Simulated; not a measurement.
# Geometry relaxation of Ti3N3Cl (part 1 of 2)

System: Ti3N3Cl (slab, 7 atoms in the cell).
Method: DFT PBE, scalar-relativistic, plane waves, PAW, PAW set soft_1, no spin polarisation.

The structure derives from an entry of the Crystallography Open Database. The input holds or restrains some coordinates. Forces given for the steps count only the free coordinates. Figures and captions count atoms from 1; the log counts them from 0 in places.

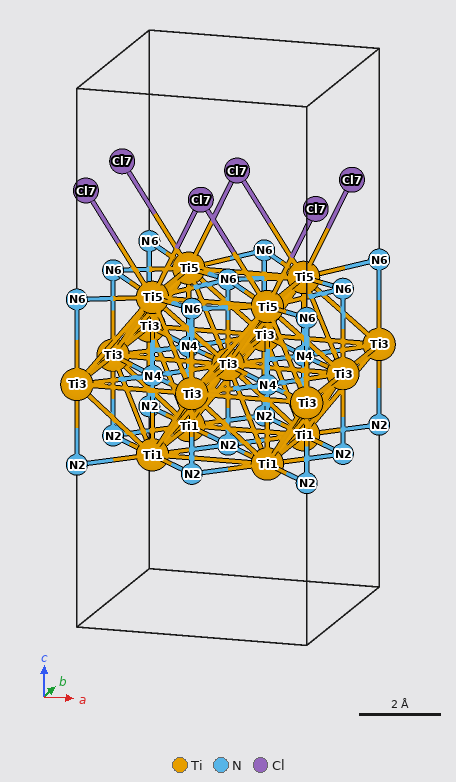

The input geometry (ball-and-stick view of the 2 × 2 repeat of the cell, with the vacuum cut short, seen slightly off an axis; atoms are numbered from 1 in the order of the input). An atom can appear more than once, as a periodic image.

Summary

- outcome: converged under the restraints of the input
- electrons treated: 58
- free energy: −9739.0673 eV
- work function, top face: 7.49 eV
- work function, bottom face: 2.26 eV
- Fermi energy: 3.154 eV
- gap on the k-point mesh: none (metallic)
- final volume: 178.17 Å³
- work function (upper face): 7.49 eV
- largest force (length of the vector) at the end, held atoms and coordinates included: 1.795 eV/Å
- hardware: 2 threads of Arm Neoverse N1, 98 GiB of memory available, shared host
- wall time: 59 s (CPU time 1.9 min)
- peak memory: 0.47 GiB

Notes

Notes on the run: the density in the vacuum is higher than it should be, so vacuum levels may be off.

The input
```yaml
crystal:
  lattice:
    - [3.0028555065, 0.0, 0.0]
    - [0.0, 3.0028555065, 0.0]
    - [0.0, 0.0, 19.7584945265]
  atoms:
    - { symbol: Ti, position: [0.5, 0.5, 0.2024445736] }
    - { symbol: "N", position: [0.0, 0.0, 0.2024445736] }
    - { symbol: Ti, position: [0.0, 0.0, 0.3072496201] }
    - { symbol: "N", position: [0.5, 0.5, 0.3055678856] }
    - { symbol: Ti, position: [0.5, 0.5, 0.4076776418] }
    - { symbol: "N", position: [0.0, 0.0, 0.4179718508] }
    - { symbol: Cl, position: [0.0, 0.25, 0.5505730465] }
basis:
  ecutwfc: 420
kpoints:
  mp_grid: { grid: [9, 9, 1] }
hamiltonian:
  xc: pbe
  pseudopotentials: { kind: paw, paw: { folder: soft_1 } }
scf:
  occupations: { method: gaussian, width: 0.1 }
output:
  forces: true
  eigenvalues: true
relax:
  adjacent_minimum: "off"
  f_tol: 0.025
  max_steps: 16
  constraints: [{ sites: [0, 1, 2, 3, 4, 5] }, { sites: [6], fix: xy }]
efield:
  axis: 3
  dipole_correction: true
  ramp_width: 0.04
```

Command:
```bash
dft run input.yaml --threads 2 --pin off --max-ram 6144MiB --backend cpu --events-out ev --progress --plain --runs-dir out
```

What the program printed
```
Engine: dft, aarch64-unknown-linux-gnu
Pseudopotentials: kind: paw
Pseudopotential: Ti, paw, valence charge 12, recommended cutoff 420 eV (normal), [file]
Pseudopotential: N, paw, valence charge 5, recommended cutoff 420 eV (normal), [file]
Pseudopotential: Cl, paw, valence charge 7, recommended cutoff 420 eV (normal), [file]
Functional definition: PBE
  parameter kappa = 0.804
  parameter beta = 0.06672455060314922
  exchange = pbe_x(kappa = kappa, mu = beta*pi^2/3)
  correlation = pbe_c(beta = beta)
Crystal: 7 atoms, lattice volume = 178.165 Å³
Basis set: ecut = 420 eV, 3379 PW (Γ), exchange–correlation on 48×48×270 points (8 copies of the dense FFT grid, shifted against one another)
Bands: 36, of which v1, the nominal top of the filled ones, is band 29 counted from 1 (28 counted from 0)
Symmetry: 2 space group operations
Space group: Pm (ITA 6), of the structure as read, at distance tolerance 5.6e-5 Å
k-points: 25 of 81 (time reversal used)
Non-local potential: Ti, projectors of the file, l = 0: 3, l = 1: 2, l = 2: 3, l = 3: 1
Non-local potential: N, projectors of the file, l = 0: 2, l = 1: 2, l = 2: 1
Non-local potential: Cl, projectors of the file, l = 0: 2, l = 1: 2, l = 2: 1
PAW form: soft (Blöchl's): semilocal exchange-correlation on the pseudo side does not see the compensation charge
PAW one-centre angular grid: Ti, 590 points (default); XC on 64 Gauss nodes
PAW one-centre angular grid: N, 110 points (default); XC on 64 Gauss nodes
PAW one-centre angular grid: Cl, 110 points (default); XC on 64 Gauss nodes
Initial density: superposition of atomic densities (neutral atoms: chi_scale 0, normalization atom)
Initial wavefunctions: pseudopotential atomic-orbital guess
Functional: x = pbe(κ = 0.804, μ = 0.2195149727645171), c = pbe(β = 0.06672455060314922)
SCF iter   1: F=—  HF=-9747.985728 eV  |F-HF|=—  |Δ(HF+E_count)|=         —  Δρ=1.22e-1  dr2=4.64e1  ethr=3.10e-3  p=0.000 e·Å  D=5.84e-7 V/Å  ΔV_dip=-0.00 eV  dr2_dipole=1.55e-1  V_vac-E_F(+/−)=7.76/7.76 eV  ⟨swp⟩=7.3  Hψ=4391  notcnv=0
efield: sawtooth ramp at fractional position 0.8565 (placed from the atoms, in the widest stretch of the axis that holds none; the zero of the levels goes with the place), width 0.0400; the density the first Hamiltonian is built on has a dipole p = 0.000 e·Å; the dipole correction subtracts the counter field D = 5.84e-7 V/Å, which shifts the + side's vacuum level by -0.00 eV against the − side's; the planar-averaged density in the ramp window peaks in size at 5.3e-6 e/Å³
preconditioner: auto → LDOS  [metal: Δε(μ)=0.019 eV  Ē_g=9.541 eV  σ=0.100 eV  W_gap=0.10  n_scr=34 (ndim 8)  ℏωp=16.2 eV  f_vac=0.475  D(μ)=3.37/eV (n_scr^D=10)  β→1.0]
SCF iter   2: F=—  HF=-9753.308929 eV  |F-HF|=—  |Δ(HF+E_count)|=    5.32e0  Δρ=2.11e-1  dr2=2.54e2  ethr=3.10e-3  p=-0.511 e·Å  D=-5.19e-1 V/Å  ΔV_dip=10.26 eV  dr2_dipole=1.50e2  V_vac-E_F(+/−)=8.55/-1.71 eV  ⟨swp⟩=10.7  Hψ=4986  notcnv=0  defer=38  recentre
SCF iter   3: F=—  HF=-9740.398444 eV  |F-HF|=—  |Δ(HF+E_count)|=    1.29e1  Δρ=4.68e-2  dr2=8.58e0  ethr=3.10e-3  p=-0.096 e·Å  D=-9.73e-2 V/Å  ΔV_dip=1.92 eV  dr2_dipole=1.77e0  V_vac-E_F(+/−)=7.85/5.94 eV  ⟨swp⟩=7.0  Hψ=3051  notcnv=0  defer=36
SCF iter   4: F=—  HF=-9739.313270 eV  |F-HF|=—  |Δ(HF+E_count)|=    1.09e0  Δρ=1.49e-2  dr2=3.17e0  ethr=3.10e-3  p=-0.014 e·Å  D=-1.45e-2 V/Å  ΔV_dip=0.29 eV  dr2_dipole=2.67e0  V_vac-E_F(+/−)=7.39/7.07 eV  ⟨swp⟩=4.3  Hψ=1756  notcnv=0  defer=36
SCF iter   5: F=—  HF=-9739.190604 eV  |F-HF|=—  |Δ(HF+E_count)|=   1.23e-1  Δρ=1.01e-2  dr2=1.28e0  ethr=3.10e-3  p=-0.064 e·Å  D=-6.46e-2 V/Å  ΔV_dip=1.28 eV  dr2_dipole=1.09e0  V_vac-E_F(+/−)=7.40/6.09 eV  ⟨swp⟩=2.0  Hψ=1213  notcnv=0  defer=31
SCF iter   6: F=—  HF=-9739.075543 eV  |F-HF|=—  |Δ(HF+E_count)|=   1.15e-1  Δρ=4.72e-3  dr2=1.70e-1  ethr=2.20e-3  p=-0.152 e·Å  D=-1.54e-1 V/Å  ΔV_dip=3.05 eV  dr2_dipole=1.39e-1  V_vac-E_F(+/−)=7.42/4.35 eV  ⟨swp⟩=4.4  Hψ=1275  notcnv=0  defer=32
SCF iter   7: F=—  HF=-9739.094967 eV  |F-HF|=—  |Δ(HF+E_count)|=   1.94e-2  Δρ=8.68e-3  dr2=1.17e0  ethr=2.92e-4  p=-0.329 e·Å  D=-3.34e-1 V/Å  ΔV_dip=6.61 eV  dr2_dipole=9.21e-1  V_vac-E_F(+/−)=7.48/0.88 eV  ⟨swp⟩=6.0  Hψ=2157  notcnv=0  defer=32  recentre
SCF iter   8: F=—  HF=-9739.042789 eV  |F-HF|=—  |Δ(HF+E_count)|=   5.22e-2  Δρ=1.46e-3  dr2=2.41e-2  ethr=2.92e-4  p=-0.247 e·Å  D=-2.51e-1 V/Å  ΔV_dip=4.97 eV  dr2_dipole=1.63e-2  V_vac-E_F(+/−)=7.44/2.48 eV  ⟨swp⟩=3.2  Hψ=1639  notcnv=0  defer=30
SCF iter   9: F=—  HF=-9739.041789 eV  |F-HF|=—  |Δ(HF+E_count)|=   9.99e-4  Δρ=6.81e-4  dr2=2.22e-3  ethr=4.16e-5  p=-0.266 e·Å  D=-2.70e-1 V/Å  ΔV_dip=5.33 eV  dr2_dipole=1.01e-3  V_vac-E_F(+/−)=7.44/2.11 eV  ⟨swp⟩=2.0  Hψ=1164  notcnv=0  defer=32
SCF iter  10: F=—  HF=-9739.041865 eV  |F-HF|=—  |Δ(HF+E_count)|=   7.60e-5  Δρ=1.31e-4  dr2=7.03e-5  ethr=3.83e-6  p=-0.258 e·Å  D=-2.62e-1 V/Å  ΔV_dip=5.18 eV  dr2_dipole=5.84e-6  V_vac-E_F(+/−)=7.43/2.25 eV  ⟨swp⟩=2.1  Hψ=1400  notcnv=0  defer=32
SCF iter  11: F=—  HF=-9739.041899 eV  |F-HF|=—  |Δ(HF+E_count)|=   3.39e-5  Δρ=5.57e-5  dr2=1.72e-5  ethr=1.21e-7  p=-0.257 e·Å  D=-2.61e-1 V/Å  ΔV_dip=5.16 eV  dr2_dipole=8.93e-6  V_vac-E_F(+/−)=7.43/2.27 eV  ⟨swp⟩=3.2  Hψ=1711  notcnv=0  defer=32
SCF iter  12: F=-9739.041898 eV  HF=-9739.041901 eV  |F-HF|=2.66e-6  |Δ(HF+E_count)|=   1.20e-6  Δρ=2.07e-5  dr2=2.09e-6  ethr=2.69e-8  p=-0.257 e·Å  D=-2.61e-1 V/Å  ΔV_dip=5.16 eV  dr2_dipole=1.19e-6  V_vac-E_F(+/−)=7.43/2.27 eV  ⟨swp⟩=17.6  Hψ=5375  notcnv=0
WARN: efield: at this solve's end the planar-averaged density reaches 1.07e-5 e/Å³ inside the ramp window [0.8059, 0.9471] (bound 1e-5 e/Å³); the window's nearer edge stands 5.04 Å from this solve's nearest atom along the axis. Its work functions, free energy, forces, stress, dipole, levels and responses can be off, and this figure does not tell by how much. A short vacuum, a low `basis.ecutwfc` or `basis.ecutrho_ratio` and negative occupations (`scf.occupations.method`) can put density there. See the manual's quickstart, § The vacuum guard
SCF 1 converged in 12 iterations: F = -9739.041898 eV  dr2 = 2.09e-6
  greatest PAW one-centre occupation: 0.999 electrons in one spin orbital (limit 2), on the Ti atom at site 4 (counted from 0), in its partial waves of l = 0
relax step   1: F+E_penalty+E_count = -9739.04189789 eV  Δ(F+E_penalty+E_count) = +0.000e0 eV  max|allowed force component| = 2.520e-1 eV/Å  Δτ_max = 0.0000 Å  (12 SCF iters, dr2 threshold 1.56e-5 eV, accepted)
Initial density: handed on by an earlier stage of this run
Initial wavefunctions: those handed on with the density
iter 1 solved again at ethr=1.21e-4 eV; its pass at ethr=3.10e-3 eV (dr2=7.00e-2 eV) is discarded
SCF iter   1: F=—  HF=-9739.069564 eV  |F-HF|=—  |Δ(HF+E_count)|=         —  Δρ=3.87e-3  dr2=6.42e-2  ethr=1.21e-4  p=-0.257 e·Å  D=-2.61e-1 V/Å  ΔV_dip=5.16 eV  dr2_dipole=2.79e-2  V_vac-E_F(+/−)=7.39/2.23 eV  ⟨swp⟩=2.0  Hψ=2773  notcnv=0  defer=27
efield: sawtooth ramp at fractional position 0.8565 (handed on by an earlier solve), width 0.0400; the density the first Hamiltonian is built on has a dipole p = -0.257 e·Å; the dipole correction subtracts the counter field D = -2.61e-1 V/Å, which shifts the + side's vacuum level by +5.16 eV against the − side's; the planar-averaged density in the ramp window peaks in size at 1.1e-5 e/Å³
preconditioner: auto → LDOS  [metal: Δε(μ)=0.026 eV  Ē_g=7.585 eV  σ=0.100 eV  W_gap=0.15  n_scr=34 (ndim 8)  ℏωp=16.2 eV  f_vac=0.484  D(μ)=4.39/eV (n_scr^D=16)  β→1.0]
SCF iter   2: F=—  HF=-9739.066359 eV  |F-HF|=—  |Δ(HF+E_count)|=   3.21e-3  Δρ=1.08e-3  dr2=3.97e-3  ethr=1.11e-4  p=-0.261 e·Å  D=-2.65e-1 V/Å  ΔV_dip=5.23 eV  dr2_dipole=1.15e-3  V_vac-E_F(+/−)=7.48/2.25 eV  ⟨swp⟩=2.0  Hψ=1110  notcnv=0  defer=27
SCF iter   3: F=—  HF=-9739.066177 eV  |F-HF|=—  |Δ(HF+E_count)|=   1.83e-4  Δρ=8.87e-4  dr2=1.81e-3  ethr=6.85e-6  p=-0.261 e·Å  D=-2.65e-1 V/Å  ΔV_dip=5.24 eV  dr2_dipole=6.75e-5  V_vac-E_F(+/−)=7.49/2.26 eV  ⟨swp⟩=3.0  Hψ=1531  notcnv=0  defer=27
SCF iter   4: F=—  HF=-9739.066004 eV  |F-HF|=—  |Δ(HF+E_count)|=   1.73e-4  Δρ=1.91e-4  dr2=8.21e-5  ethr=3.13e-6  p=-0.260 e·Å  D=-2.64e-1 V/Å  ΔV_dip=5.23 eV  dr2_dipole=4.36e-6  V_vac-E_F(+/−)=7.48/2.25 eV  ⟨swp⟩=2.1  Hψ=1255  notcnv=0  defer=27
iter 5 did not close the SCF: its close was put off until two iterations running show no level that it waits for move by more than its bar (scf_convergence_deferred on its scf_iter line)
SCF iter   5: F=-9739.065998 eV  HF=-9739.065997 eV  |F-HF|=5.28e-7  |Δ(HF+E_count)|=   6.48e-6  Δρ=3.28e-5  dr2=2.50e-6  ethr=6.84e-9  p=-0.260 e·Å  D=-2.64e-1 V/Å  ΔV_dip=5.23 eV  dr2_dipole=3.24e-7  V_vac-E_F(+/−)=7.48/2.26 eV  ⟨swp⟩=11.5  Hψ=5538  notcnv=0
SCF iter   6: F=-9739.065999 eV  HF=-9739.065999 eV  |F-HF|=5.50e-7  |Δ(HF+E_count)|=   1.42e-6  Δρ=1.31e-5  dr2=3.08e-7  ethr=4.31e-9  p=-0.260 e·Å  D=-2.64e-1 V/Å  ΔV_dip=5.23 eV  dr2_dipole=1.43e-8  V_vac-E_F(+/−)=7.48/2.26 eV  ⟨swp⟩=4.4  Hψ=3546  notcnv=0
WARN: efield: at this solve's end the planar-averaged density reaches 1.30e-5 e/Å³ inside the ramp window [0.8059, 0.9471] (bound 1e-5 e/Å³); the window's nearer edge stands 4.88 Å from this solve's nearest atom along the axis. Its work functions, free energy, forces, stress, dipole, levels and responses can be off, and this figure does not tell by how much. A short vacuum, a low `basis.ecutwfc` or `basis.ecutrho_ratio` and negative occupations (`scf.occupations.method`) can put density there. See the manual's quickstart, § The vacuum guard
SCF 2 converged in 6 iterations: F = -9739.065999 eV  dr2 = 3.08e-7
relax step   2: F+E_penalty+E_count = -9739.06599932 eV  Δ(F+E_penalty+E_count) = -2.410e-2 eV  max|allowed force component| = 4.913e-2 eV/Å  Δτ_max = 0.1674 Å  (6 SCF iters, dr2 threshold 3.97e-6 eV, accepted)
```
